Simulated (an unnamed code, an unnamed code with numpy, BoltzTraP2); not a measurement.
# CrO3: |S| of electrons against n = N_ionised, fitted and tested on a withheld row

System: CrO3, 1 Cr and 3 O in the cell, space group Amm2. Cell as run: a = 3.057, b = 4.671, c = 4.671 Å, angles 100.1, 90.0, 90.0°, 4 atoms. From the study “What limits the mobility in CrO3”.

Method: DFT PBEsol, scalar-relativistic, plane waves, PAW (unnamed code). Settings shared by all rows: cutoff 420 eV. The relaxation-time mobilities include in-scattering, computed again from the inputs after a first pass without it. The continuum model cannot tell whether a carrier traps itself on a few atoms, as holes do in many halides and oxides. Two models stand side by side: the polaron model dresses the carrier and counts polar modes alone, while the relaxation-time model keeps the bare mass and adds acoustic and impurity scattering, so their mobilities need not agree. Hellwarth's formula also reads low where kT is well under the phonon energy, by about 3kT/2ħω. These are closed-form models on parabolic, isotropic bands, good for trends.

Parabolic valleys; elastic rates added, polar scattering with in-scattering (Rode's ladder).

Computed values, one withheld:

```csv
n = N_ionised (cm⁻³),|S| of electrons (μV/K)
1.000e15,1121
1.000e16,927
1.000e17,741
1.000e18,?
1.000e19,362
1.000e20,158
```

Q: Choose a law, fit it, and give the withheld |S| of electrons (n = N_ionised = 1.000e18 cm⁻³).

**Law.** For a non-degenerate semiconductor the Seebeck coefficient moves by (k/e) ln 10 = 198 μV/K for each decade of carriers, a straight line in log10 n. Only rows with |S| over 200 μV/K (a picked bound, near the onset of degeneracy) and past any maximum of |S| are used. In symbols, S = c0 + c1 log10 n, with |S| of electrons in μV/K.

**Fit.** Least squares on 4 rows: the means are 16.75 for log10 n and 787.75 for the value; the sums about the means are Sxx = 8.75 and Sxy = -1657.25. So c1 = Sxy/Sxx = -189.4 and c0 = 787.75 − c1 × 16.75 = 3960.2.

```csv
n = N_ionised (cm⁻³),log10 n,computed,fit,computed − fit
1.000e15,15,1121,1119.2,1.8
1.000e16,16,927,929.8,-2.8
1.000e17,17,741,740.4,0.6
1.000e19,19,362,361.6,0.4
```

The slope is -189 μV/K a decade, 95 % of the non-degenerate 198.

**Prediction.** At n = N_ionised = 1.000e18 cm⁻³, log10 n = 18, so the law predicts 551.0 μV/K. The computed value is 559 μV/K, 8.0 above the prediction (1.5 % of it). The row lies between fitted rows, so this is an interpolation. The miss is 4.7 times the rms residual of the fit, 1.7.

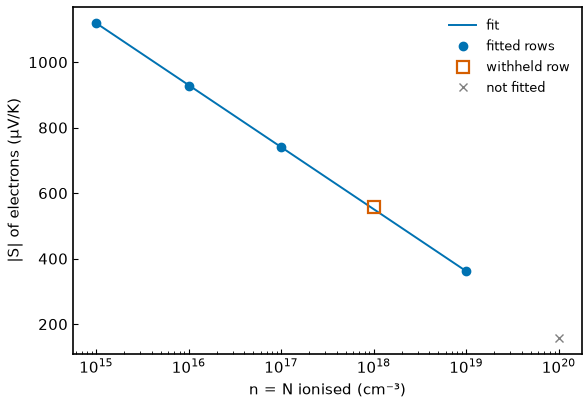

The rows, the fitted law and the withheld row.

Wall times in the study that this comes from, which may hold more runs than are used here (PBEsol, CrO3, 4 atoms), all on 2 threads of Intel Xeon 6975P-C (Granite Rapids), shared host:

| program | run | k-mesh | cutoff | dense mesh | runs | wall time |
| --- | --- | --- | --- | --- | --- | --- |
| unnamed code | SCF | 6×4×4 | 420 eV | – | 1 | 1 s |
| unnamed code | cell relaxation | 6×6×6 | 420 eV | – | 1 | 9 s |
| unnamed code | cell relaxation | 10×6×6 | 420 eV | – | 2 | 46 s to 2.1 min each |
| unnamed code | SCF, dense-mesh levels and bands, from a saved state | 10×6×6 | 420 eV | 16×12×12 | 1 | 12 s |
| unnamed code | SCF and states at listed k-points, from a saved state | 10×6×6 | 420 eV | – | 3 | 2.6 to 4.7 s each |
| BoltzTraP2 | BoltzTraP2 interpolation and integration | – | – | 16×12×12 | 2 | 3.2 to 3.6 s each |
| unnamed code | relaxation of atoms and states at listed k-points | 8×6×6 | 420 eV | – | 8 | 9.1 to 17 s each |
| unnamed code | SCF | 8×6×6 | 420 eV | – | 1 | 5 s |
| unnamed code | DFPT phonons | 10×6×6 | 420 eV | – | 1 | 87 s |
| unnamed code | SCF | 10×6×6 | 1278.9 eV | – | 1 | 13 s |
| unnamed code | SCF, dense-mesh levels and bands, from a saved state | 10×6×6 | 1278.9 eV | 16×12×12 | 1 | 57 s |
| unnamed code | SCF and states at listed k-points, from a saved state | 10×6×6 | 1278.9 eV | – | 3 | 12 to 23 s each |

[Launcher and loader lines and one remark on files are left out of these logs.]

[Logs are printed without paths, hosts, clocks, repeated set-up lines and the standing remarks that a program may print on its own settings, such as how far it seeks lower states.]

[Hosts, paths, dates, database ids (printed as entryN), source tags and the programs' standing remarks are cut or masked in the printed files.]
